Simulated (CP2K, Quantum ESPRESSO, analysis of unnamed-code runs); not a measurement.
**Ag_Li in LiF (Fm-3m): how far do the levels depend on the basis and the functional? (CP2K)**

Question: at which Fermi levels does Ag_Li in LiF (Fm-3m) change its charge, and how much of the answer depends on the basis and the functional? The model is a cell of 64 host atoms with 1 Li taken out and 1 Ag put in.

Program: CP2K 2026.2. Level of theory: CP2K Gaussian and plane waves DFT, PBEsol, SR-DZVP basis, GTH potentials; charged supercells in a uniform background, point-charge correction with alignment at far sites; energies and band edges count from a defect-free reference that was run again at each level. Results are calculated unless marked as measured.

**1. The starting structure**

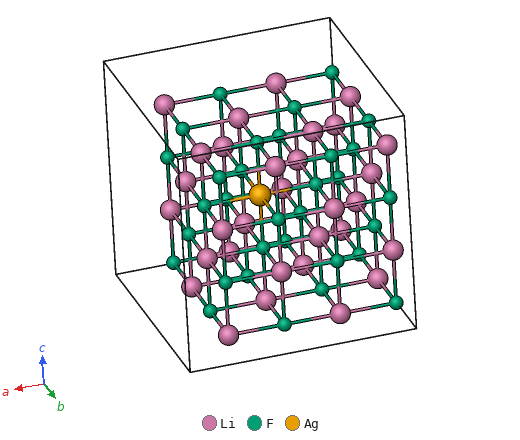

The starting structure, seen from a free direction (lithium pink, fluorine teal, silver orange).

The cell holds 64 atoms: 31 Li, 32 F and 1 Ag. Cell: a = 8.167 Å, b = 8.167 Å, c = 8.167 Å, α = 90.0°, β = 90.0°, γ = 90.0°. It derives from LiF (space group Fm-3m). Nearest the centre at fractional (0.498, 0.498, 0.499): Ag57 at 0.00 Å, F46 at 2.01 Å, F63 at 2.02 Å, F61 at 2.02 Å, F53 at 2.02 Å, F31 at 2.02 Å, F62 at 2.02 Å, Li58 at 2.85 Å.

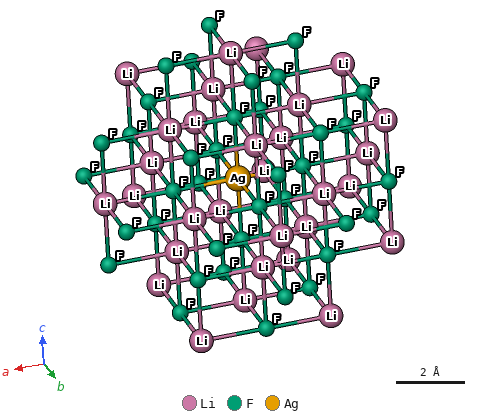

The atoms within 5 Å of the centre.

The host's dielectric constants go in as inputs: 2.08 for the electrons alone, 9.41 with the ions, from a response run on this crystal (DFPT, PBEsol, Quantum ESPRESSO) at that run's own cell.

The cell's shortest repeat is 8.2 Å.

The lattice is that of the generated start and is not relaxed at this level, so the cell is under some stress. The defect cells started from host positions that belonged to a slightly different cell and were relaxed from there (far atoms can keep part of that offset, which is not corrected); the defect-free reference was therefore run again, with its atoms relaxed in this cell from the symmetric sites after random displacements of about 0.02 Å, and all energies, band edges, site potentials and the largest displacements by state count from it. The distances above are those of the first positions.

**2. Band edges**

Levels are counted from the valence top, which comes from the defect-free supercell, zone centre alone; the energy of the host comes from the defect-free supercell at the defects' own k-points, so that the host's part of the sampling error cancels.

The reference run again (same program, basis, grids and k-point as the defect cells; input and log not shown here) gives a total energy of -27618.511 eV, 0.357 eV below the mismatched cell, a highest filled level at -0.681 eV and a lowest empty one at 7.820 eV on its own zero.

The gap at this level is 8.50 eV.

Test of the sampling: at the zone centre alone the host's energy lies 3 meV an atom above its value on a dense mesh of the primitive cell, both taken in plane waves, close enough for the relaxations.

**3. Relaxing each charge state**

Each state starts from the atoms near the defect displaced at random, so that no symmetry of the ideal site is imposed. An odd electron count needs spin polarisation, and the total moment is held fixed to keep the state apart from its neighbours in spin. Charge −1 is shown in full.

File defect.inp:

```
&GLOBAL
  PROJECT defect
  RUN_TYPE GEO_OPT
  PRINT_LEVEL LOW
&END GLOBAL
&FORCE_EVAL
  METHOD QS
  &DFT
    BASIS_SET_FILE_NAME BASIS_MOLOPT
    POTENTIAL_FILE_NAME GTH_POTENTIALS
    UKS T
    MULTIPLICITY 2
    CHARGE -1
    &MGRID
      CUTOFF 500
      REL_CUTOFF 45
      NGRIDS 5
    &END MGRID
    &QS
      METHOD GPW
      EPS_DEFAULT 1.0E-10
      EXTRAPOLATION USE_PREV_P
    &END QS
    &SCF
      SCF_GUESS ATOMIC
      EPS_SCF 1.0E-5
      MAX_SCF 150
      ADDED_MOS 16 16
      CHOLESKY OFF
      EPS_EIGVAL 1.0E-7
      &DIAGONALIZATION ON
        ALGORITHM STANDARD
      &END DIAGONALIZATION
      &MIXING ON
        METHOD BROYDEN_MIXING
        ALPHA 0.2
        BETA 1.5
        NBUFFER 8
      &END MIXING
      &SMEAR ON
        METHOD FERMI_DIRAC
        ELECTRONIC_TEMPERATURE [K] 116.045
        FIXED_MAGNETIC_MOMENT 1
      &END SMEAR
    &END SCF
    &XC
      &XC_FUNCTIONAL
        &GGA_X_PBE_SOL
        &END GGA_X_PBE_SOL
        &GGA_C_PBE_SOL
        &END GGA_C_PBE_SOL
      &END XC_FUNCTIONAL
    &END XC
    &PRINT
      &KPOINTS ON
      &END KPOINTS
      &MULLIKEN ON
        &EACH
          QS_SCF 0
          GEO_OPT 0
          CELL_OPT 0
          MD 0
        &END EACH
        ADD_LAST NUMERIC
      &END MULLIKEN
      &MO ON
        ENERGIES T
        OCCUPATION_NUMBERS T
        &EACH
          QS_SCF 0
          GEO_OPT 0
          CELL_OPT 0
          MD 0
        &END EACH
        ADD_LAST NUMERIC
      &END MO
      &E_DENSITY_CUBE ON
        STRIDE 2 2 2
        &EACH
          QS_SCF 0
          GEO_OPT 0
          CELL_OPT 0
          MD 0
        &END EACH
        ADD_LAST NUMERIC
      &END E_DENSITY_CUBE
      &V_HARTREE_CUBE ON
        STRIDE 2 2 2
        &EACH
          QS_SCF 0
          GEO_OPT 0
          CELL_OPT 0
          MD 0
        &END EACH
        ADD_LAST NUMERIC
      &END V_HARTREE_CUBE
    &END PRINT
  &END DFT
  &SUBSYS
    &CELL
      A 8.1668544000 0.0000000000 0.0000000000
      B 0.0000000000 8.1668544000 0.0000000000
      C 0.0000000000 0.0000000000 8.1668544000
      PERIODIC XYZ
    &END CELL
    &COORD
      Li  0.0385457281 0.0376028531 0.0384184000
      Li  0.0402997281 2.0537058531 2.0546884000
      Li  2.0544267281 0.0387648531 2.0550274000
      Li  2.0551257281 2.0529908531 0.0386724000
      F   0.0379537281 0.0391098531 2.0545574000
      F   0.0379587281 2.0552528531 0.0385174000
      F   2.0541057281 0.0396088531 0.0383784000
      F   2.0745568905 2.0224907218 2.0227945990
      Li  0.0400837281 0.0386168531 4.0710524000
      Li  0.0395397281 2.0543608531 6.0867804000
      Li  2.0554257281 0.0385088531 6.0864784000
      Li  2.1020912257 2.0634686684 4.0584258147
      F   0.0380157281 0.0391998531 6.0866144000
      F   0.0380267281 2.0552488531 4.0705134000
      F   2.0539067281 0.0392198531 4.0704044000
      F   2.0571535228 2.0451485560 6.1354560840
      Li  0.0388637281 4.0688348531 0.0382994000
      Li  0.0384417281 6.0858048531 2.0554484000
      Li  2.0117685893 4.0841021350 2.0758753221
      Li  2.0551407281 6.0851048531 0.0383224000
      F   0.0379387281 4.0711458531 2.0545224000
      F   0.0379167281 6.0872778531 0.0384344000
      F   2.0539787281 4.0710788531 0.0384344000
      F   2.0560278091 6.0699138462 2.1013702812
      Li  0.0481178680 4.1131305914 4.0456272877
      Li  0.0388167281 6.0860198531 6.0858334000
      Li  2.0471308508 4.0817160448 6.0381748520
      Li  2.0293260627 6.0595832542 4.1044782220
      F   0.0379127281 4.0711098531 6.0866024000
      F   0.0380097281 6.0872218531 4.0705344000
      F   2.0166747615 4.0875250782 4.0995881308
      F   2.0449137897 6.0388705266 6.0953388373
      Li  4.0713957281 0.0380348531 0.0380434000
      Li  4.0235711609 2.0560526557 2.0357704676
      Li  6.0868087281 0.0383808531 2.0543214000
      Li  6.0875597281 2.0539128531 0.0382514000
      F   4.0700707281 0.0391018531 2.0546074000
      F   4.0700477281 2.0552018531 0.0383374000
      F   6.0860877281 0.0391208531 0.0384804000
      F   6.0464441160 2.0626071276 2.0842336533
      Li  4.0917276846 0.0365032136 4.1168149081
      Li  4.0834007260 2.0173195288 6.0558211073
      Li  6.0873107281 0.0387818531 6.0867204000
      Li  6.1237575483 2.0550309756 4.1053567648
      F   4.0699447281 0.0391358531 6.0865754000
      F   4.1097175881 2.0503515152 4.1006883060
      F   6.0864977281 0.0391288531 4.0705974000
      F   6.1311833849 2.0340563504 6.0822541469
      Li  4.0897713258 4.1005543147 0.0727381574
      Li  4.0353199718 6.0683747423 2.0854094725
      Li  6.0528812809 4.0832958069 2.0212239300
      Li  6.0875327281 6.0855148531 0.0388124000
      F   4.0257871564 4.0549232233 2.0377495043
      F   4.0700497281 6.0871518531 0.0384194000
      F   6.0860587281 4.0712208531 0.0384904000
      F   6.1024826821 6.0567070369 2.0185167614
      Ag  4.0685781253 4.0364703825 4.1083035997
      Li  4.0395072221 6.0580216260 6.0594834276
      Li  6.1102886014 4.0488982314 6.1252728626
      Li  6.0414201127 6.0779757111 4.0849998869
      F   4.1076431490 4.0580055806 6.1166593956
      F   4.0949128011 6.0593224828 4.1036501707
      F   6.1105579626 4.0898558456 4.0310878592
      F   6.0849241802 6.0761356766 6.1353518241
    &END COORD
    &KIND Li
      BASIS_SET DZVP-MOLOPT-SR-GTH-q3
      POTENTIAL GTH-PBE-q3
    &END KIND
    &KIND F
      BASIS_SET DZVP-MOLOPT-SR-GTH-q7
      POTENTIAL GTH-PBE-q7
    &END KIND
    &KIND Ag
      BASIS_SET DZVP-MOLOPT-SR-GTH-q11
      POTENTIAL GTH-PBE-q11
    &END KIND
    &PRINT
      &ATOMIC_COORDINATES ON
      &END ATOMIC_COORDINATES
      &CELL ON
      &END CELL
    &END PRINT
  &END SUBSYS
  &PRINT
    &FORCES ON
    &END FORCES
  &END PRINT
&END FORCE_EVAL
&MOTION
  &GEO_OPT
    OPTIMIZER BFGS
    MAX_ITER 80
    MAX_FORCE [eV*angstrom^-1] 0.04
    RMS_FORCE [eV*angstrom^-1] 0.04
    MAX_DR 5.0E-2
    RMS_DR 3.0E-2
  &END GEO_OPT
  &PRINT
    &TRAJECTORY ON
    &END TRAJECTORY
    &CELL ON
    &END CELL
    &FORCES ON
    &END FORCES
    &RESTART OFF
    &END RESTART
    &RESTART_HISTORY OFF
    &END RESTART_HISTORY
  &END PRINT
&END MOTION
```

Launch:

```
$ OMP_NUM_THREADS=1 cp2k.psmp -i defect.inp -o defect.out
```

Numbers of over 12 decimals in the logs are rounded to 6 here.

What it wrote:

```text
CP2K| version string:                                       CP2K version 2026.2
 CP2K| Input file name                                                defect.inp

[...]
GLOBAL| Basis set file name                                        BASIS_MOLOPT
 GLOBAL| Potential file name                                      GTH_POTENTIALS
[...]
GLOBAL| Project name                                                     defect
 GLOBAL| Run type                                                        GEO_OPT
[...]
GLOBAL| Total number of message passing processes                             1
 GLOBAL| Number of threads for this process                                    1
[...]
CELL| Volume [angstrom^3]:                                           544.708859
 CELL| Vector a [angstrom]:       8.167     0.000     0.000   |a| =     8.166854
 CELL| Vector b [angstrom]:       0.000     8.167     0.000   |b| =     8.166854
 CELL| Vector c [angstrom]:       0.000     0.000     8.167   |c| =     8.166854
 CELL| Angle (b,c), alpha [degree]:                                    90.000000
 CELL| Angle (a,c), beta  [degree]:                                    90.000000
 CELL| Angle (a,b), gamma [degree]:                                    90.000000
 CELL| Numerically orthorhombic:                                             YES
 CELL| Periodicity                                                           XYZ

[...]
TOTAL NUMBERS AND MAXIMUM NUMBERS

  Total number of            - Atomic kinds:                                   3
                             - Atoms:                                         64
                             - Shell sets:                                    64
                             - Shells:                                       291
                             - Primitive Cartesian functions:                320
                             - Cartesian basis functions:                    664
                             - Spherical basis functions:                    627

  Maximum angular momentum of- Orbital basis functions:                        3
                             - Local part of the GTH pseudopotential:          6
                             - Non-local part of the GTH pseudopotential:      4

 MODULE QUICKSTEP: ATOMIC COORDINATES IN ANGSTROM

   Atom Kind Element         X             Y             Z       Z(eff)     Mass
[... as in the input ...]

 SCF PARAMETERS         Density guess:                                    ATOMIC
                        --------------------------------------------------------
                        max_scf:                                             150
                        max_scf_history:                                       0
                        max_diis:                                              4
                        --------------------------------------------------------
                        eps_scf:                                        1.00E-05
                        eps_scf_history:                                0.00E+00
                        eps_diis:                                       1.00E-01
                        eps_eigval:                                     1.00E-07
                        --------------------------------------------------------
                        level_shift [a.u.]:                             0.000000
                        added MOs                                        16   16
                        --------------------------------------------------------
                        Mixing method:                            BROYDEN_MIXING
                                                charge density mixing in g-space
                        --------------------------------------------------------
                        Smear method:                                FERMI_DIRAC
                        Electronic temperature [K]:                        116.0
                        Electronic temperature [a.u.]:                  3.67E-04
                        Accuracy threshold:                             1.00E-10
                        Fixed magnetic moment set to:                        1.0
                        --------------------------------------------------------
                        No outer SCF

 BFGS| Use rational function optimization for step estimation:                NO
 BFGS| Use model Hessian for initial guess:                                  YES
 BFGS| Restart Hessian:                                                       NO
 BFGS| Trust radius:                                                       0.472

[...]
***                     STARTING GEOMETRY OPTIMIZATION                      ***
 ***                                   BFGS                                  ***
[...]
Extrapolation method: initial_guess

 Spin 1

 Number of electrons:                                                        165
 Number of occupied orbitals:                                                165
 Number of molecular orbitals:                                               181

 Spin 2

 Number of electrons:                                                        164
 Number of occupied orbitals:                                                164
[...]
***                    GEOMETRY OPTIMIZATION COMPLETED                      ***
[...]
write_final_structure: Optimization converged, writing XYZ file gladly:
  defect-FINAL-1_19.xyz

 write_final_structure: Optimization converged, writing CIF file gladly:
  defect-FINAL-1_19.cif

 write_final_structure: Done!

                    Reevaluating energy at the minimum

 Extrapolation method: previous_p

 Spin 1

 Number of electrons:                                                        165
 Number of occupied orbitals:                                                165
 Number of molecular orbitals:                                               181

 Spin 2

 Number of electrons:                                                        164
 Number of occupied orbitals:                                                164
 Number of molecular orbitals:                                               180

 Number of orbital functions:                                                627
 Number of independent orbital functions:                                    627

 SCF WAVEFUNCTION OPTIMIZATION

  Step     Update method    Convergence         Total energy    Change
  ------------------------------------------------------------------------------
     1 Broy./Diag. 0.20E+00     0.00001529     -1044.0687091994 -1.04E+03
     2 Broy./Diag. 0.20E+00     0.00000093     -1044.0687547295 -4.55E-05

  *** SCF run converged in     2 steps ***

  Electronic density on regular grids:       -328.9999999823        0.0000000177
  Core density on regular grids:              327.9999999785       -0.0000000215
  Total charge density on r-space grids:       -1.0000000038
  Total charge density g-space grids:          -1.0000000038

  Overlap energy of the core charge distribution:               5.97e-11
  Self energy of the core charge distribution:              -2314.642245
  Core Hamiltonian energy:                                    612.880069
  Hartree energy:                                             868.586547
  Exchange-correlation energy:                               -210.893126
  Electronic entropic energy:                                  -0.000000
  Fermi energy:                                                 0.271066

  Total energy:                                             -1044.068755
  Total energy (extrapolated to T->0):                      -1044.068755

 MO| ALPHA EIGENVALUES AND OCCUPATION NUMBERS
 MO|
 MO|  Index      Eigenvalue [a.u.]        Eigenvalue [eV]             Occupation
 [... lower levels ...]
 MO|    156              -0.019120              -0.520291               1.000000
 MO|    157              -0.016496              -0.448886               1.000000
 MO|    158              -0.016443              -0.447440               1.000000
 MO|    159              -0.016269              -0.442700               1.000000
 MO|    160               0.061213               1.665704               1.000000
 MO|    161               0.061461               1.672435               1.000000
 MO|    162               0.061463               1.672480               1.000000
 MO|    163               0.098072               2.668668               1.000000
 MO|    164               0.099309               2.702342               1.000000
 MO|    165               0.230417               6.269960               1.000000
[...]
MO| Sum:                                                             165.000000
 MO| E(Fermi):            0.309308 a.u.          8.416694 eV
 MO| Band gap:            0.090608 a.u.          2.465581 eV

 MO| BETA EIGENVALUES AND OCCUPATION NUMBERS
 MO|
 MO|  Index      Eigenvalue [a.u.]        Eigenvalue [eV]             Occupation
 [... lower levels ...]
[...]
MO|    176               0.405324              11.029415               0.000000
 MO|    177               0.406526              11.062138               0.000000
 MO|    178               0.406684              11.066443               0.000000
 MO|    179               0.407232              11.081351               0.000000
 MO|    180               0.414134              11.269162               0.000000
 MO| Sum:                                                             164.000000
 MO| E(Fermi):            0.232824 a.u.          6.335461 eV
 MO| Band gap:            0.140953 a.u.          3.835539 eV

  Integrated spin density:                                          0.9999999999
  Integrated absolute spin density:                                 1.0366105966

 The sum of alpha and beta density is written in Cube    file format to the file:

 defect-ELECTRON_DENSITY-1_19.cube

 The spin density is written in Cube    file format to the file:

 defect-SPIN_DENSITY-1_19.cube

 !-----------------------------------------------------------------------------!
                     Mulliken Population Analysis

 #  Atom  Element  Kind  Atomic population (alpha,beta) Net charge  Spin moment
       1     Li       1         1.242573     1.165329     0.592098     0.077243
       2     Li       1         1.157286     1.163494     0.679221    -0.006208
       3     Li       1         1.157051     1.163648     0.679302    -0.006597
       4     Li       1         1.158445     1.164179     0.677376    -0.005733
       5     F        2         3.835537     3.837389    -0.672926    -0.001851
       6     F        2         3.835460     3.837431    -0.672891    -0.001972
       7     F        2         3.835480     3.837441    -0.672920    -0.001961
       8     F        2         3.834883     3.838925    -0.673808    -0.004041
       9     Li       1         1.205344     1.188689     0.605967     0.016655
      10     Li       1         1.157798     1.164506     0.677696    -0.006708
[...]
60     Li       1         1.216756     1.167114     0.616130     0.049642
      61     F        2         3.791450     3.805857    -0.597307    -0.014406
      62     F        2         3.794992     3.807945    -0.602937    -0.012953
      63     F        2         3.794357     3.807386    -0.601743    -0.013029
      64     F        2         3.834304     3.838909    -0.673212    -0.004605
 # Total charge and spin      165.000000   164.000000    -1.000000     1.000000

 !-----------------------------------------------------------------------------!

 ENERGY| Total FORCE_EVAL ( QS ) energy [hartree]          -1044.068755
```

Run time: 2.3 h. Hardware: 1 thread of Arm Neoverse V1, shared host; peak memory 2.1 GiB.

The trajectory file begins after the first move, so step 0 below is not the start; the moves count from the displaced start. The last entry is the final structure solved once more.

[end of part 1 of 2]

[Logs are printed without paths, hosts, clocks, repeated set-up lines and the standing remarks that a program may print on its own settings, such as how far it seeks lower states.]

[Hosts, paths, dates, database ids (printed as entryN), source tags and the programs' standing remarks are cut or masked in the printed files.]

[For some hosts the program warned that the k-mesh of the response run may be too coarse for force constants and the static dielectric constant; such warnings are not shown here.]

[Charge tables in the logs are Mulliken or Hirshfeld populations, whose sizes and signs can differ; where basis functions stand at a vacancy, SIESTA counts their charge against the missing atom's valence.]

[In relaxation paths of CP2K, step 0 can be the structure after the first move, since the trajectory file begins there, and the last row can be the final structure solved once more.]

[This study's Quantum ESPRESSO runs used version 7.5.]
